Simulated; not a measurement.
## Run report: GaH$_{4}$BrO, geometry relaxation

- system: GaH$_{4}$BrO
- method: RKS PBE0-D4/def2-SVP

The input holds or restrains some coordinates. Forces given for the steps count only the free coordinates. Figures and captions count atoms from 1; the log counts them from 0 in places.

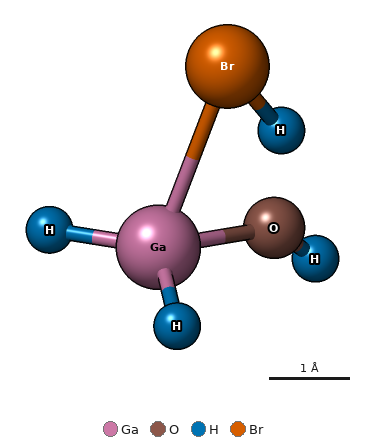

*The input geometry (ball-and-stick view, seen at a tilt). Sticks mark near contacts.*

### The input
```yaml
crystal:
  periodic: [false, false, false]
  atoms:
    - {symbol: Ga, position_ang: [-0.669800, -0.401400, -0.349200]}
    - {symbol: O, position_ang: [0.905700, 0.548800, -0.419800]}
    - {symbol: H, position_ang: [-0.528300, -1.901400, -0.673000]}
    - {symbol: H, position_ang: [-1.929800, 0.431100, -0.655700]}
    - {symbol: H, position_ang: [0.784400, 0.465700, 0.993700]}
    - {symbol: Br, position_ang: [-0.116500, -0.086600, 2.104900]}
    - {symbol: H, position_ang: [1.554300, 0.943800, -1.000900]}
basis:
  gaussian: {orbitals: def2-SVP}
hamiltonian: {xc: pbe0, dispersion: d4}
relax: {f_tol: 0.04, max_steps: 150, escape_saddle: false, constraints: [{distance: [0, 5]}, {distance: [1, 4]}, {distance: [0, 1]}, {distance: [4, 5]}]}
```

Run as:
```bash
dft run in.yaml --threads 4 --pin off --events-out ev --progress --plain --max-ram 9574MiB
```

### Output
```
Functional definition: PBE0
  name "PBE0"
  cite "Adamo & Barone, J. Chem. Phys. 110, 6158 (1999) doi:10.1063/1.478522"
  cite "Perdew, Burke & Ernzerhof, Phys. Rev. Lett. 77, 3865 (1996) doi:10.1103/PhysRevLett.77.3865"
  parent pbe
  parameter a = 0.25
  parameter kappa = 0.804
  parameter beta = 0.06672455060314922
  exchange = (1 - a)*pbe_x(kappa = kappa, mu = beta*pi^2/3) + a*exact_x
  correlation = pbe_c(beta = beta)
1025 factors; integrals over basis functions are off by at most 2.7e-4 eV
mean field evaluation 1: about -124498.8637 eV, gradient 5.0e1 eV
mean field evaluation 2: about -124489.6363 eV, gradient 8.6e1 eV
mean field evaluation 4: about -124502.9375 eV, gradient 3.7e0 eV
mean field evaluation 8: about -124502.9609 eV, gradient 1.1e-1 eV
mean field -124502.96089110 eV, -4575.3994216100 hartree, gradient 2.8e-5 eV, S^2 0.000000; 0 other end points of the search recorded, 0 dependent functions left out
the calculation of the forces begins
reference -124502.96091876 eV, -4575.3994226263 hartree; 39, 39 occupied and 59, 59 virtual orbitals, 1025 factors
relax step   1: F+E_penalty+E_count = -124503.07949916 eV  Δ(F+E_penalty+E_count) = +0.000e0 eV  max|allowed force component| = 3.779e-1 eV/Å  Δτ_max = 0.0000 Å  (25 SCF iters, accepted)
  distance Ga 0 - Br 5 held at 2.535320 Å   reaction = -6.4431e-1 eV/Å
  distance O 1 - H 4 held at 1.421127 Å   reaction = +8.7495e-1 eV/Å
  distance Ga 0 - O 1 held at 1.841213 Å   reaction = -8.0235e-1 eV/Å
  distance H 4 - Br 5 held at 1.533435 Å   reaction = -7.5917e-1 eV/Å
these checks for a lower state are left out or cut short: starts, cluster_reference, orbital_swaps, neighbouring_geometries, increment
1025 factors; integrals over basis functions are off by at most 2.7e-4 eV
mean field evaluation 16: about -124502.9693 eV, gradient 4.6e0 eV
mean field -124503.00640051 eV, -4575.4010940500 hartree, gradient 8.2e-6 eV, S^2 0.000000; 0 other end points of the search recorded, 0 dependent functions left out
[... from here on the field's lines of each further geometry are left out, up to the last ...]
relax step   2: F+E_penalty+E_count = -124503.12544728 eV  Δ(F+E_penalty+E_count) = -4.595e-2 eV  max|allowed force component| = 1.641e-1 eV/Å  Δτ_max = 0.0624 Å  (27 SCF iters, accepted)
relax step   3: F+E_penalty+E_count = -124503.13197949 eV  Δ(F+E_penalty+E_count) = -6.532e-3 eV  max|allowed force component| = 1.203e-1 eV/Å  Δτ_max = 0.0197 Å  (26 SCF iters, accepted)
relax step   4: F+E_penalty+E_count = -124503.13974154 eV  Δ(F+E_penalty+E_count) = -7.762e-3 eV  max|allowed force component| = 1.210e-1 eV/Å  Δτ_max = 0.0432 Å  (26 SCF iters, accepted)
relax step   5: F+E_penalty+E_count = -124503.14187243 eV  Δ(F+E_penalty+E_count) = -2.131e-3 eV  max|allowed force component| = 3.998e-1 eV/Å  Δτ_max = 0.0514 Å  (26 SCF iters, accepted)
relax step   6: F+E_penalty+E_count = -124503.08433013 eV  Δ(F+E_penalty+E_count) = +5.754e-2 eV  max|allowed force component| = 2.001e0 eV/Å  Δτ_max = 0.1985 Å  (30 SCF iters, rejected (line search))
relax step   7: F+E_penalty+E_count = -124503.16550442 eV  Δ(F+E_penalty+E_count) = -2.363e-2 eV  max|allowed force component| = 1.526e-1 eV/Å  Δτ_max = 0.0992 Å  (29 SCF iters, accepted)
relax step   8: F+E_penalty+E_count = -124503.18986252 eV  Δ(F+E_penalty+E_count) = -2.436e-2 eV  max|allowed force component| = 4.619e-1 eV/Å  Δτ_max = 0.1000 Å  (30 SCF iters, accepted)
relax step   9: F+E_penalty+E_count = -124503.22511659 eV  Δ(F+E_penalty+E_count) = -3.525e-2 eV  max|allowed force component| = 1.644e-1 eV/Å  Δτ_max = 0.1500 Å  (29 SCF iters, accepted)
relax step  10: F+E_penalty+E_count = -124503.23137523 eV  Δ(F+E_penalty+E_count) = -6.259e-3 eV  max|allowed force component| = 9.041e-2 eV/Å  Δτ_max = 0.0764 Å  (25 SCF iters, accepted)
relax step  11: F+E_penalty+E_count = -124503.23224671 eV  Δ(F+E_penalty+E_count) = -8.715e-4 eV  max|allowed force component| = 1.359e-1 eV/Å  Δτ_max = 0.0496 Å  (26 SCF iters, accepted)
the calculation of the forces begins
reference -124503.11390067 eV, -4575.4050446079 hartree; 39, 39 occupied and 59, 59 virtual orbitals, 1025 factors
relax step  12: F+E_penalty+E_count = -124503.23327652 eV  Δ(F+E_penalty+E_count) = -1.030e-3 eV  max|allowed force component| = 1.932e-2 eV/Å  Δτ_max = 0.0161 Å  (25 SCF iters, accepted)
```

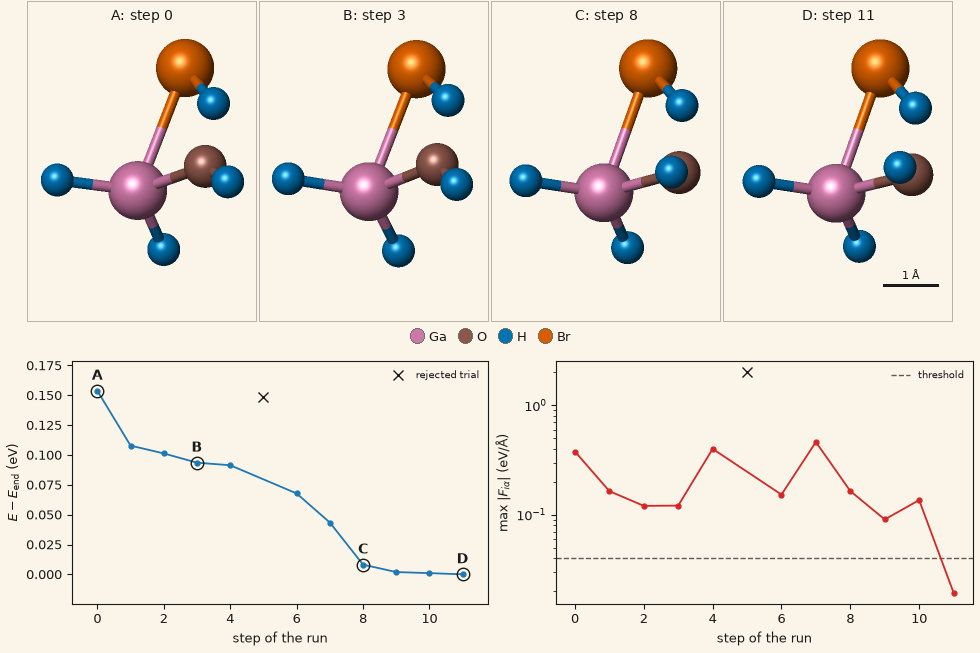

*Frames of the restrained relaxation (ball-and-stick view, seen at a tilt) above the curves, on which the letters mark them (the first geometry is step 0 here and step 1 in the log).*

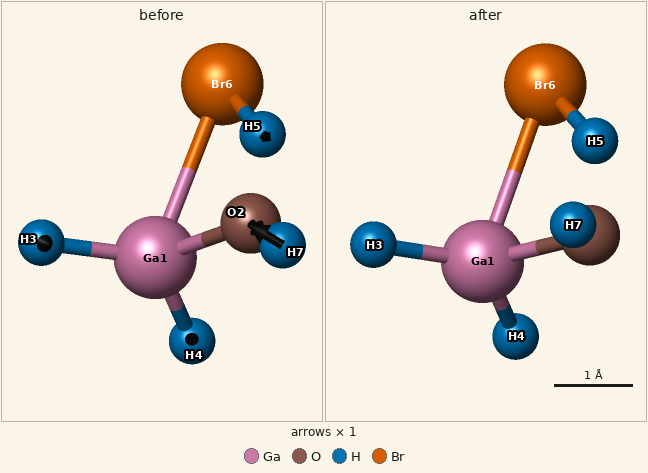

*Before (left) and after (right) the restrained relaxation, at one scale (ball-and-stick view, seen at a tilt). The black arrows give the displacements, at true length.*

The energy falls by 0.154 eV in 11 geometry steps. The largest force component goes from 0.38 to 0.019 eV/Å. The line search rejected the trial step at point 5 (counted from 0) and went back. The largest move after the best rigid fit is that of H7, 0.51 Å. By element the largest moves are H 0.51 Å, O 0.28 Å, Br 0.07 Å, Ga 0.07 Å. Distances before and after: Ga1–H3 1.541 → 1.565 Å, O2–H7 0.956 → 0.964 Å. Among the angles that change: Ga1–O2–H7 144.8° → 117.9°, H3–Ga1–H4 124.0° → 129.5°, H4–Ga1–Br6 107.7° → 104.7°. (Atoms are counted from 1 in the order of the input.)

```
  distance Ga 0 - Br 5 held at 2.535320 Å   reaction = -6.3659e-1 eV/Å
  distance O 1 - H 4 held at 1.421127 Å   reaction = +4.5180e-1 eV/Å
  distance Ga 0 - O 1 held at 1.841213 Å   reaction = -1.3299e0 eV/Å
  distance H 4 - Br 5 held at 1.533435 Å   reaction = -1.0799e0 eV/Å
1025 factors; integrals over basis functions are off by at most 2.7e-4 eV
mean field -124503.11387324 eV, -4575.4050435999 hartree, gradient 6.0e-5 eV, S^2 0.000000; 1 other end points of the search recorded, 0 dependent functions left out
the calculation of the forces begins
reference -124503.11390067 eV, -4575.4050446079 hartree; 39, 39 occupied and 59, 59 virtual orbitals, 1025 factors
Total energy: -124503.23330395 eV, -4575.4094325977 hartree
Atom 0 at    -0.679622    -0.346296    -0.386827 Å, force    -1.218895    -0.880289    -0.550250 eV/Å
Atom 1 at     0.769607     0.787691    -0.449069 Å, force     1.028832     0.744732     0.403613 eV/Å
Atom 2 at    -0.322500    -1.814095    -0.795298 Å, force     0.005886     0.003022    -0.014721 eV/Å
Atom 3 at    -2.026308     0.423004    -0.533646 Å, force     0.004208     0.001492    -0.014554 eV/Å
Atom 4 at     0.740492     0.594922     0.958622 Å, force     0.573310     0.557832    -1.220255 eV/Å
Atom 5 at    -0.063042    -0.106058     2.060612 Å, force    -0.402010    -0.429172     1.402777 eV/Å
Atom 6 at     1.581374     0.460832    -0.854395 Å, force     0.008670     0.002383    -0.006609 eV/Å
Dipole moment:     0.341902    -0.057477    -0.156464 e Å
```

### Trajectory as extended XYZ (Å, eV, eV/Å), 12 frames, from step=1 to step=12
```
7
Properties=species:S:1:pos:R:3:forces:R:3 step=1 energy=-124503.07950
Ga   -0.6698   -0.4014   -0.3492   -0.9108  -0.5407  -0.8039
O     0.9057    0.5488   -0.4198    0.5474   0.3198   1.1017
H    -0.5283   -1.9014   -0.6730    0.1612  -0.3779   0.0129
H    -1.9298    0.4311   -0.6557   -0.2621   0.3178   0.0179
H     0.7844    0.4657    0.9937    0.8949   0.5469  -1.1049
Br   -0.1165   -0.0866    2.1049   -0.4036  -0.2505   0.9674
H     1.5543    0.9438   -1.0009   -0.0270  -0.0152  -0.1911
7
Properties=species:S:1:pos:R:3:forces:R:3 step=2 energy=-124503.12545
Ga   -0.6886   -0.4118   -0.3905   -0.9327  -0.5578  -0.5184
O     0.8886    0.5382   -0.3994    0.9954   0.5942   0.7459
H    -0.4915   -1.9387   -0.6583   -0.0008   0.0015  -0.0491
H    -1.9471    0.4803   -0.6402   -0.0005  -0.0011  -0.0489
H     0.8331    0.4945    1.0200    0.5174   0.3199  -1.2179
Br   -0.1273   -0.0926    2.0613   -0.4441  -0.2766   1.2526
H     1.5327    0.9301   -0.9928   -0.1347  -0.0800  -0.1641
7
Properties=species:S:1:pos:R:3:forces:R:3 step=3 energy=-124503.13198
Ga   -0.6872   -0.4109   -0.3779   -0.9515  -0.5682  -0.6095
O     0.8900    0.5389   -0.3935    0.9519   0.5680   0.7450
H    -0.4868   -1.9349   -0.6697   -0.0107   0.0150  -0.0044
H    -1.9420    0.4827   -0.6515    0.0079  -0.0167  -0.0045
H     0.8304    0.4925    1.0256    0.5603   0.3459  -1.1969
Br   -0.1250   -0.0911    2.0736   -0.4403  -0.2739   1.1907
H     1.5207    0.9228   -1.0066   -0.1176  -0.0701  -0.1203
7
Properties=species:S:1:pos:R:3:forces:R:3 step=4 energy=-124503.13974
Ga   -0.6813   -0.4072   -0.3690   -0.9781  -0.5840  -0.6590
O     0.8961    0.5426   -0.3759    0.9422   0.5637   0.5654
H    -0.4795   -1.9292   -0.6827   -0.0186   0.0335   0.0300
H    -1.9343    0.4863   -0.6642    0.0218  -0.0323   0.0294
H     0.8329    0.4934    1.0429    0.5716   0.3529  -1.1170
Br   -0.1276   -0.0923    2.0850   -0.4179  -0.2602   1.1217
H     1.4937    0.9065   -1.0360   -0.1210  -0.0735   0.0297
7
Properties=species:S:1:pos:R:3:forces:R:3 step=5 energy=-124503.14187
Ga   -0.6798   -0.3989   -0.3722   -0.9767  -0.5894  -0.6238
O     0.8791    0.5808   -0.3742    0.4491   0.4171   0.9541
H    -0.4643   -1.9161   -0.6901   -0.0018   0.0035   0.0094
H    -1.9443    0.4791   -0.6555    0.0086  -0.0229   0.0232
H     0.8314    0.4968    1.0437    0.5618   0.3581  -1.0791
Br   -0.1260   -0.0978    2.0835   -0.3994  -0.2608   1.1160
H     1.5039    0.8561   -1.0351    0.3584   0.0945  -0.3998
7
Properties=species:S:1:pos:R:3:forces:R:3 step=6 energy=-124503.08433 accepted=F
Ga   -0.6742   -0.3663   -0.3850   -1.1906  -0.6256  -0.4406
O     0.8049    0.7298   -0.3549    2.9792   0.5278  -1.6704
H    -0.4067   -1.8684   -0.7165    0.0817  -0.0292  -0.0716
H    -1.9864    0.4514   -0.6195    0.0074  -0.0316  -0.0084
H     0.8244    0.5080    1.0487    0.4795   0.3998  -1.0752
Br   -0.1229   -0.1211    2.0775   -0.3952  -0.3388   1.2648
H     1.5608    0.6666   -1.0502   -1.9621   0.0975   2.0014
7
Properties=species:S:1:pos:R:3:forces:R:3 step=7 energy=-124503.16550
Ga   -0.6827   -0.3823   -0.3771   -1.0020  -0.6517  -0.5689
O     0.8434    0.6478   -0.3754    0.8517   0.7196   0.4390
H    -0.4334   -1.8910   -0.7055    0.0156  -0.0121  -0.0217
H    -1.9722    0.4631   -0.6331    0.0038  -0.0099   0.0122
H     0.8244    0.5038    1.0383    0.5476   0.3742  -1.0904
Br   -0.1213   -0.1063    2.0798   -0.4006  -0.2862   1.1694
H     1.5417    0.7648   -1.0270   -0.0160  -0.1339   0.0605
7
Properties=species:S:1:pos:R:3:forces:R:3 step=8 energy=-124503.18986
Ga   -0.6865   -0.3704   -0.3789   -1.0392  -0.7325  -0.5549
O     0.8095    0.7029   -0.3910    1.3673   0.7845   0.0993
H    -0.4020   -1.8687   -0.7281    0.0195  -0.0041  -0.0262
H    -1.9951    0.4496   -0.6047   -0.0057  -0.0033   0.0050
H     0.8090    0.5150    1.0177    0.5371   0.4385  -1.1610
Br   -0.1105   -0.1062    2.0760   -0.4170  -0.3411   1.2549
H     1.5756    0.6779   -0.9910   -0.4619  -0.1421   0.3829
7
Properties=species:S:1:pos:R:3:forces:R:3 step=9 energy=-124503.22512
Ga   -0.6792   -0.3499   -0.3785   -1.1802  -0.8482  -0.5841
O     0.7870    0.7631   -0.4168    1.1050   0.7111   0.2797
H    -0.3554   -1.8312   -0.7741    0.0221   0.0292  -0.0034
H    -2.0136    0.4356   -0.5653    0.0063   0.0023   0.0097
H     0.7700    0.5513    0.9884    0.5988   0.5167  -1.1725
Br   -0.0863   -0.1103    2.0748   -0.4087  -0.3884   1.3063
H     1.5776    0.5415   -0.9285   -0.1432  -0.0228   0.1644
7
Properties=species:S:1:pos:R:3:forces:R:3 step=10 energy=-124503.23138
Ga   -0.6882   -0.3474   -0.3831   -1.1358  -0.8576  -0.5409
O     0.7703    0.7752   -0.4353    1.0029   0.8160   0.4407
H    -0.3264   -1.8150   -0.7881   -0.0110  -0.0098  -0.0098
H    -2.0297    0.4249   -0.5534   -0.0060   0.0061   0.0026
H     0.7670    0.5773    0.9719    0.5064   0.5326  -1.2494
Br   -0.0692   -0.1018    2.0632   -0.4243  -0.4304   1.4111
H     1.5762    0.4868   -0.8752    0.0678  -0.0570  -0.0543
7
Properties=species:S:1:pos:R:3:forces:R:3 step=11 energy=-124503.23225
Ga   -0.6802   -0.3460   -0.3779   -1.2244  -0.9045  -0.6207
O     0.7663    0.7906   -0.4550    1.1591   0.6823   0.3823
H    -0.3169   -1.8072   -0.8047    0.0019  -0.0097   0.0149
H    -2.0262    0.4202   -0.5361   -0.0117   0.0090   0.0141
H     0.7299    0.5988    0.9527    0.6190   0.5905  -1.2322
Br   -0.0550   -0.1035    2.0672   -0.4080  -0.4346   1.3817
H     1.5821    0.4470   -0.8462   -0.1359   0.0670   0.0599
7
Properties=species:S:1:pos:R:3:forces:R:3 step=12 energy=-124503.23328
Ga   -0.6796   -0.3463   -0.3868   -1.2189  -0.8803  -0.5503
O     0.7696    0.7877   -0.4491    1.0288   0.7447   0.4036
H    -0.3225   -1.8141   -0.7953    0.0059   0.0030  -0.0147
H    -2.0263    0.4230   -0.5336    0.0042   0.0015  -0.0146
H     0.7405    0.5949    0.9586    0.5733   0.5578  -1.2203
Br   -0.0630   -0.1061    2.0606   -0.4020  -0.4292   1.4028
H     1.5814    0.4608   -0.8544    0.0087   0.0024  -0.0066
```

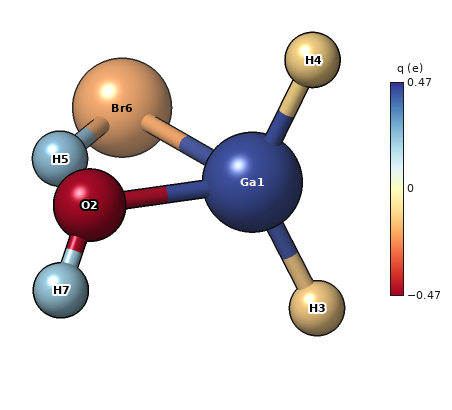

*Mulliken charges, as the colour of each atom (ball-and-stick view, seen at a tilt; atoms are numbered from 1 in the order of the input).*

By element: Ga +0.44, O −0.45, H −0.13 to +0.25 and Br −0.20 e.

### Key numbers

```csv
quantity,value
outcome,converged under the restraints of the input
total energy,−124503.2333 eV
mean-field energy,−124503.1139 eV
dispersion energy,−0.1194 eV
SCF solution under orbital rotations,stable
"largest force (length of the vector) at the end, held atoms and coordinates included",1.601 eV/Å
dipole moment,1.83 D
hardware,"4 threads of Arm Neoverse V2, 23 GiB of memory available, shared host"
wall time,20 s (CPU time 67 s)
peak memory,0.23 GiB
```
